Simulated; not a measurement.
# Thermal expansion of SnSe₂

SnSe₂, trigonal, space group P3̄m1 (No. 164), a = 3.818 Å and c = 6.156 Å. Computed with PBEsol phonons from the program in the quasi-harmonic approximation.

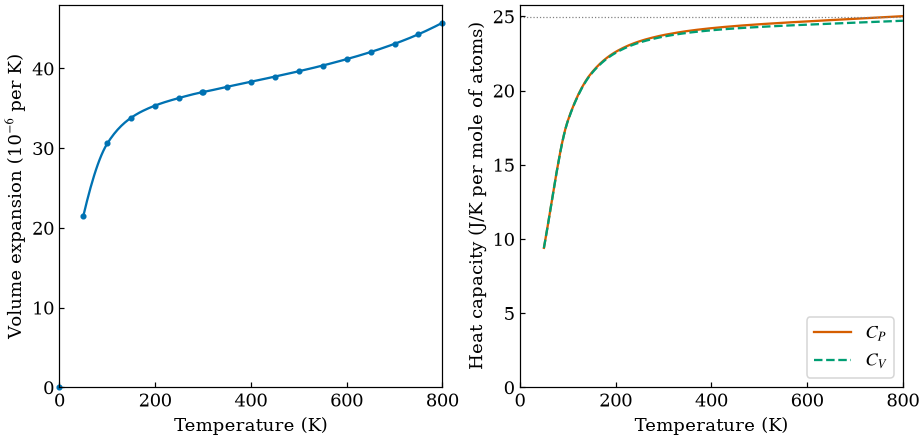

At 300 K the volume grows by 37.0 × 10⁻⁶ per kelvin. At 800 K the heat capacity at constant pressure exceeds that at constant volume by 0.3 J/K per mole of atoms. The quasi-harmonic approximation behind this lets the phonons depend on the size and shape of the cell and on nothing else, which fails near melting.

Its layers are held together partly by dispersion forces, which PBEsol leaves out, so spacings and soft modes between them are uncertain.

The run (DFPT phonons and thermal expansion, PBEsol, SnSe2, 3 atoms, k-mesh 12×12×6, cutoff 487.2 eV, q-mesh 3×3×2) took 3.5 min on 1 × NVIDIA GB200 (shared by up to 2 runs) with 18 threads of Arm Neoverse V2, shared host.
